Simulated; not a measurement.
**BSiP (triplet): wB97M-V, HSE06, B2PLYP, RPA-PBE over vertical spin and charge gaps and displaced geometries, cc-pVDZ**

How well do these functionals follow the top wave-function level for BSiP (triplet) over vertical spin and charge gaps and displaced geometries?

Computed with an electronic-structure code, Gaussian basis. Level: cc-pVDZ, all electrons in the functionals, frozen cores in the correlation of double hybrids and RPA.

Plan: wB97M-V, HSE06, B2PLYP, RPA-PBE, at charge 0, triplet; charge 0, singlet; charge 0, quintet; charge 1, doublet; charge 1, quartet; displaced geometry v1; displaced geometry v2 (not every functional at every point).

29 further runs of the same task are left out: 5 for a known fault of the program, 9 that didn't finish, 15 set aside as unsound or not needed. Runs told in other sessions of the task aren't counted.

**1. What is computed**

The geometry is a PBE0/def2-TZVP stationary point (not a proven minimum).

3 atoms, charge 0, spin multiplicity 3.

Atoms are counted from 1 here; the program's logs count them from 0.

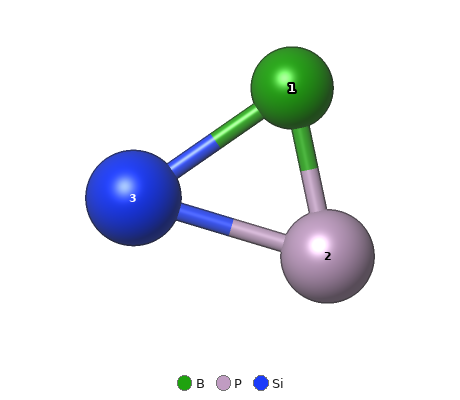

The structure; boron green, phosphorus pink, silicon blue; atoms are numbered from 1 in the order of the file.

No dispersion term is added; wB97M-V holds VV10 nonlocal correlation. HSE06 is the plane-wave form.

The geometry shown and the zero of energy belong to the point charge 0, triplet. The yardstick, UCCSDT(Q), and other wave-function levels (R restricted, U unrestricted, valence and pair active spaces) come from earlier runs.

**2. wB97M-V, charge 0, triplet**

The input, in.yaml:

```yaml
crystal:
  periodic: [false, false, false]
  atoms:
    - {symbol: B, position_ang: [0.000000, -1.336957, 0.188448]}
    - {symbol: P, position_ang: [0.000000, 0.294228, 0.979363]}
    - {symbol: Si, position_ang: [0.000000, 0.190151, -1.152618]}
basis:
  gaussian: {orbitals: cc-pVDZ}
magnetization: {spin_polarized: true, initial_magnetization: 2}
hamiltonian: {xc: {name: wB97M-V}}
output: {orbitals: {seedname: orbitals}}
```

Started as:

```bash
> dft run in.yaml --threads 1 --pin off --events-out ev --progress --plain --max-ram 2393MiB
```

Log, cut to the lines that bear on the results:

```text
Functional definition: wB97M-V
  name "wB97M-V"
  cite "Mardirossian & Head-Gordon, J. Chem. Phys. 144, 214110 (2016) doi:10.1063/1.4952647"
  cite "Becke, J. Chem. Phys. 107, 8554 (1997) doi:10.1063/1.475007"
  cite "Vydrov & Van Voorhis, J. Chem. Phys. 133, 244103 (2010) doi:10.1063/1.3521275"
  # Of w^i u^j: cxij and so on, Table III.
[...]
  gx(w, u) = 1 - cx + cx01*u + cx10*w
  gss(w, u) = css00 + css04*u^4 + css10*w + css20*w^2 + css43*w^4*u^3
  gos(w, u) = cos00 + cos10*w + (cos20 + cos21*u)*w^2 + (cos60 + cos61*u)*w^6
[...]
      + integral(e_c_pw_mod_opposite_spin*gos(b97_w_opposite, b97_u_opposite)) + vv10(b, c)
510 factors; integrals over basis functions are off by at most 8.6e-4 eV
161 factors; integrals over basis functions are off by at most 4.2e-6 eV
[...]
mean field -17837.49631175 eV, -655.5158987675 hartree, gradient 7.8e-5 eV, S^2 2.010715; 2 other end points of the search recorded, 0 dependent functions left out
reference -17837.49634200 eV, -655.5158998793 hartree; 18, 16 occupied and 32, 34 virtual orbitals, 510 factors
Total energy: -17837.49634200 eV, -655.5158998793 hartree
```

Run time: 11 s. Hardware: 1 thread of Arm Neoverse V1, shared host.

From the report: ⟨S²⟩ of the determinant 2.011 (pure triplet: 2.00).

**3. wB97M-V, charge 0, singlet**

in.yaml: that of step 2 with these lines changed.

```diff
@@ -8,4 +8,4 @@
   gaussian: {orbitals: cc-pVDZ}
-magnetization: {spin_polarized: true, initial_magnetization: 2}
+magnetization: {spin_polarized: true, initial_magnetization: 0}
 hamiltonian: {xc: {name: wB97M-V}}
-output: {orbitals: {seedname: orbitals}}
+output: {forces: true, orbitals: {seedname: orbitals}}
```

The command is unchanged.

Log, cut to the lines that bear on the results:

```text
Functional definition: wB97M-V
  name "wB97M-V"
  cite "Mardirossian & Head-Gordon, J. Chem. Phys. 144, 214110 (2016) doi:10.1063/1.4952647"
  cite "Becke, J. Chem. Phys. 107, 8554 (1997) doi:10.1063/1.475007"
  cite "Vydrov & Van Voorhis, J. Chem. Phys. 133, 244103 (2010) doi:10.1063/1.3521275"
  # Of w^i u^j: cxij and so on, Table III.
[...]
  gx(w, u) = 1 - cx + cx01*u + cx10*w
[...]
reference -17837.81626213 eV, -655.5276567272 hartree; 17, 17 occupied and 33, 33 virtual orbitals, 510 factors
Total energy: -17837.81626213 eV, -655.5276567272 hartree
Atom 0 at     0.000000    -1.336957     0.188448 Å, force     0.000000     2.715423    -0.149395 eV/Å
Atom 1 at     0.000000     0.294228     0.979363 Å, force     0.000000    -1.496469     2.142403 eV/Å
Atom 2 at     0.000000     0.190151    -1.152618 Å, force     0.000000    -1.218953    -1.993009 eV/Å
Dipole moment:    -0.000000     0.045256     0.015379 e Å
```

It took 48 s on 1 thread of Arm Neoverse V1, shared host.

From the report: ⟨S²⟩ of the determinant 0.020 (pure singlet: 0.00).

From charge 0, triplet: -30.9 kJ/mol.

**4. wB97M-V, charge 0, quintet**

in.yaml: that of step 3 with these lines changed.

```diff
@@ -8,4 +8,4 @@
   gaussian: {orbitals: cc-pVDZ}
-magnetization: {spin_polarized: true, initial_magnetization: 0}
+magnetization: {spin_polarized: true, initial_magnetization: 4}
 hamiltonian: {xc: {name: wB97M-V}}
-output: {forces: true, orbitals: {seedname: orbitals}}
+output: {orbitals: {seedname: orbitals}}
```

The command is unchanged.

Log, cut to the lines that bear on the results:

```text
Functional definition: wB97M-V
  name "wB97M-V"
  cite "Mardirossian & Head-Gordon, J. Chem. Phys. 144, 214110 (2016) doi:10.1063/1.4952647"
  cite "Becke, J. Chem. Phys. 107, 8554 (1997) doi:10.1063/1.475007"
  cite "Vydrov & Van Voorhis, J. Chem. Phys. 133, 244103 (2010) doi:10.1063/1.3521275"
  # Of w^i u^j: cxij and so on, Table III.
[...]
  gx(w, u) = 1 - cx + cx01*u + cx10*w
[...]
510 factors; integrals over basis functions are off by at most 8.6e-4 eV
161 factors; integrals over basis functions are off by at most 4.2e-6 eV
[...]
mean field -17834.58441442 eV, -655.4088885146 hartree, gradient 2.8e-5 eV, S^2 6.007954; 3 other end points of the search recorded, 0 dependent functions left out
reference -17834.58444382 eV, -655.4088895950 hartree; 19, 15 occupied and 31, 35 virtual orbitals, 510 factors
Total energy: -17834.58444382 eV, -655.4088895950 hartree
```

Wall time 16 s (1 thread of Arm Neoverse V1, shared host).

From the report: ⟨S²⟩ of the determinant 6.008 (pure quintet: 6.00).

From charge 0, triplet: +281.0 kJ/mol.

**5. wB97M-V, charge 1, doublet**

in.yaml: that of step 4 with these lines changed.

```diff
@@ -8,4 +8,5 @@
   gaussian: {orbitals: cc-pVDZ}
-magnetization: {spin_polarized: true, initial_magnetization: 4}
+total_charge: 1
+magnetization: {spin_polarized: true, initial_magnetization: 1}
 hamiltonian: {xc: {name: wB97M-V}}
-output: {orbitals: {seedname: orbitals}}
+output: {forces: true, orbitals: {seedname: orbitals}}
```

The command is unchanged.

Log:

```text
Functional definition: wB97M-V
  name "wB97M-V"
  cite "Mardirossian & Head-Gordon, J. Chem. Phys. 144, 214110 (2016) doi:10.1063/1.4952647"
  cite "Becke, J. Chem. Phys. 107, 8554 (1997) doi:10.1063/1.475007"
  cite "Vydrov & Van Voorhis, J. Chem. Phys. 133, 244103 (2010) doi:10.1063/1.3521275"
  # Of w^i u^j: cxij and so on, Table III.
  parameter omega = 0.3/bohr
  parameter cx = 0.15
  parameter cx01 = 1.007
  parameter cx10 = 0.259
  parameter css00 = 0.443
  parameter css04 = -1.437
  parameter css10 = -4.535
  parameter css20 = -3.390
  parameter css43 = 4.278
  parameter cos00 = 1.000
  parameter cos10 = 1.358
  parameter cos20 = 2.924
  parameter cos21 = -8.812
  parameter cos60 = -1.390
  parameter cos61 = 9.142
  parameter b = 6.0
  parameter c = 0.01
  gx(w, u) = 1 - cx + cx01*u + cx10*w
  gss(w, u) = css00 + css04*u^4 + css10*w + css20*w^2 + css43*w^4*u^3
  gos(w, u) = cos00 + cos10*w + (cos20 + cos21*u)*w^2 + (cos60 + cos61*u)*w^6
  exchange = spin_sum(e_x_unif_sr(omega)*gx(b97_w, b97_u_x)) + cx*exact_x_sr(omega) + exact_x_lr(omega)
  correlation = spin_sum(e_c_pw_mod_same_spin*gss(b97_w, b97_u_same))
      + integral(e_c_pw_mod_opposite_spin*gos(b97_w_opposite, b97_u_opposite)) + vv10(b, c)
510 factors; integrals over basis functions are off by at most 8.6e-4 eV
161 factors; integrals over basis functions are off by at most 4.2e-6 eV
mean field evaluation 1: about -17827.0921 eV, gradient 1.6e1 eV
mean field evaluation 2: about -17827.9717 eV, gradient 1.3e1 eV
mean field evaluation 4: about -17829.2140 eV, gradient 8.4e-1 eV
mean field evaluation 8: about -17829.3313 eV, gradient 3.4e-1 eV
mean field evaluation 16: about -17829.3468 eV, gradient 8.0e-3 eV
mean field evaluation 32: about -17829.3468 eV, gradient 4.5e-5 eV
mean field -17829.34676949 eV, -655.2164086136 hartree, gradient 7.7e-6 eV, S^2 0.813503; 6 other end points of the search recorded, 0 dependent functions left out
the calculation of the forces begins
reference -17829.34680175 eV, -655.2164097989 hartree; 17, 16 occupied and 33, 34 virtual orbitals, 510 factors
Total energy: -17829.34680175 eV, -655.2164097989 hartree
Atom 0 at     0.000000    -1.336957     0.188448 Å, force     0.000000     1.666900     0.600280 eV/Å
Atom 1 at     0.000000     0.294228     0.979363 Å, force     0.000000    -1.422326     1.150533 eV/Å
Atom 2 at     0.000000     0.190151    -1.152618 Å, force    -0.000000    -0.244574    -1.750812 eV/Å
Dipole moment:    -0.000000    -0.140353    -0.177051 e Å
```

Run time: 20 s. Hardware: 1 thread of Arm Neoverse V1, shared host.

From the report: ⟨S²⟩ of the determinant 0.814 (pure doublet: 0.75).

From charge 0, triplet: +786.3 kJ/mol.

**6. wB97M-V, charge 1, quartet**

in.yaml: that of step 5 with these lines changed.

```diff
@@ -9,4 +9,4 @@
 total_charge: 1
-magnetization: {spin_polarized: true, initial_magnetization: 1}
+magnetization: {spin_polarized: true, initial_magnetization: 3}
 hamiltonian: {xc: {name: wB97M-V}}
-output: {forces: true, orbitals: {seedname: orbitals}}
+output: {orbitals: {seedname: orbitals}}
```

Launched as before.

Log, cut to the lines that bear on the results:

```text
Functional definition: wB97M-V
  name "wB97M-V"
  cite "Mardirossian & Head-Gordon, J. Chem. Phys. 144, 214110 (2016) doi:10.1063/1.4952647"
  cite "Becke, J. Chem. Phys. 107, 8554 (1997) doi:10.1063/1.475007"
  cite "Vydrov & Van Voorhis, J. Chem. Phys. 133, 244103 (2010) doi:10.1063/1.3521275"
  # Of w^i u^j: cxij and so on, Table III.
[...]
  gx(w, u) = 1 - cx + cx01*u + cx10*w
[...]
510 factors; integrals over basis functions are off by at most 8.6e-4 eV
161 factors; integrals over basis functions are off by at most 4.2e-6 eV
[...]
mean field -17828.11466817 eV, -655.1711297251 hartree, gradient 1.4e-5 eV, S^2 3.760725; 1 other end points of the search recorded, 0 dependent functions left out
reference -17828.11469980 eV, -655.1711308876 hartree; 18, 15 occupied and 32, 35 virtual orbitals, 510 factors
Total energy: -17828.11469980 eV, -655.1711308876 hartree
```

It took 12 s on 1 thread of Arm Neoverse V1, shared host.

From the report: ⟨S²⟩ of the determinant 3.761 (pure quartet: 3.75).

From charge 0, triplet: +905.2 kJ/mol.

**7. wB97M-V, displaced geometry v1**

The input, in.yaml:

```yaml
crystal:
  periodic: [false, false, false]
  atoms:
    - {symbol: B, position_ang: [-0.018576, -1.347153, 0.215004]}
    - {symbol: P, position_ang: [-0.019409, 0.267890, 0.994766]}
    - {symbol: Si, position_ang: [0.028555, 0.223123, -1.179828]}
basis:
  gaussian: {orbitals: cc-pVDZ}
magnetization: {spin_polarized: true, initial_magnetization: 2}
hamiltonian: {xc: {name: wB97M-V}}
output: {forces: true, orbitals: {seedname: orbitals}}
```

Same command.

Log:

```text
Functional definition: wB97M-V
  name "wB97M-V"
  cite "Mardirossian & Head-Gordon, J. Chem. Phys. 144, 214110 (2016) doi:10.1063/1.4952647"
  cite "Becke, J. Chem. Phys. 107, 8554 (1997) doi:10.1063/1.475007"
  cite "Vydrov & Van Voorhis, J. Chem. Phys. 133, 244103 (2010) doi:10.1063/1.3521275"
  # Of w^i u^j: cxij and so on, Table III.
  parameter omega = 0.3/bohr
  parameter cx = 0.15
  parameter cx01 = 1.007
  parameter cx10 = 0.259
  parameter css00 = 0.443
  parameter css04 = -1.437
  parameter css10 = -4.535
  parameter css20 = -3.390
  parameter css43 = 4.278
  parameter cos00 = 1.000
  parameter cos10 = 1.358
  parameter cos20 = 2.924
  parameter cos21 = -8.812
  parameter cos60 = -1.390
  parameter cos61 = 9.142
  parameter b = 6.0
  parameter c = 0.01
  gx(w, u) = 1 - cx + cx01*u + cx10*w
  gss(w, u) = css00 + css04*u^4 + css10*w + css20*w^2 + css43*w^4*u^3
  gos(w, u) = cos00 + cos10*w + (cos20 + cos21*u)*w^2 + (cos60 + cos61*u)*w^6
  exchange = spin_sum(e_x_unif_sr(omega)*gx(b97_w, b97_u_x)) + cx*exact_x_sr(omega) + exact_x_lr(omega)
  correlation = spin_sum(e_c_pw_mod_same_spin*gss(b97_w, b97_u_same))
      + integral(e_c_pw_mod_opposite_spin*gos(b97_w_opposite, b97_u_opposite)) + vv10(b, c)
510 factors; integrals over basis functions are off by at most 9.0e-4 eV
161 factors; integrals over basis functions are off by at most 4.3e-6 eV
mean field evaluation 1: about -17836.5804 eV, gradient 8.5e0 eV
mean field evaluation 2: about -17836.8946 eV, gradient 7.2e0 eV
mean field evaluation 4: about -17837.3795 eV, gradient 7.7e-1 eV
mean field evaluation 8: about -17837.4868 eV, gradient 1.3e-1 eV
mean field evaluation 16: about -17837.4889 eV, gradient 2.2e-3 eV
mean field evaluation 32: about -17837.4889 eV, gradient 1.6e-5 eV
mean field -17837.48887523 eV, -655.5156254806 hartree, gradient 1.6e-5 eV, S^2 2.010834; 2 other end points of the search recorded, 0 dependent functions left out
the calculation of the forces begins
reference -17837.48890557 eV, -655.5156265956 hartree; 18, 16 occupied and 32, 34 virtual orbitals, 510 factors
Total energy: -17837.48890557 eV, -655.5156265956 hartree
Atom 0 at    -0.018576    -1.347153     0.215004 Å, force     0.003563    -0.316109    -0.305314 eV/Å
Atom 1 at    -0.019409     0.267890     0.994766 Å, force     0.005813     0.421843    -0.067176 eV/Å
Atom 2 at     0.028555     0.223123    -1.179828 Å, force    -0.009377    -0.105734     0.372490 eV/Å
Dipole moment:     0.005131     0.168703    -0.152883 e Å
```

It took 12 s on 1 thread of Arm Neoverse V1, shared host.

From the report: ⟨S²⟩ of the determinant 2.011 (pure triplet: 2.00).

From charge 0, triplet: +0.7 kJ/mol.

[end of part 1 of 3]
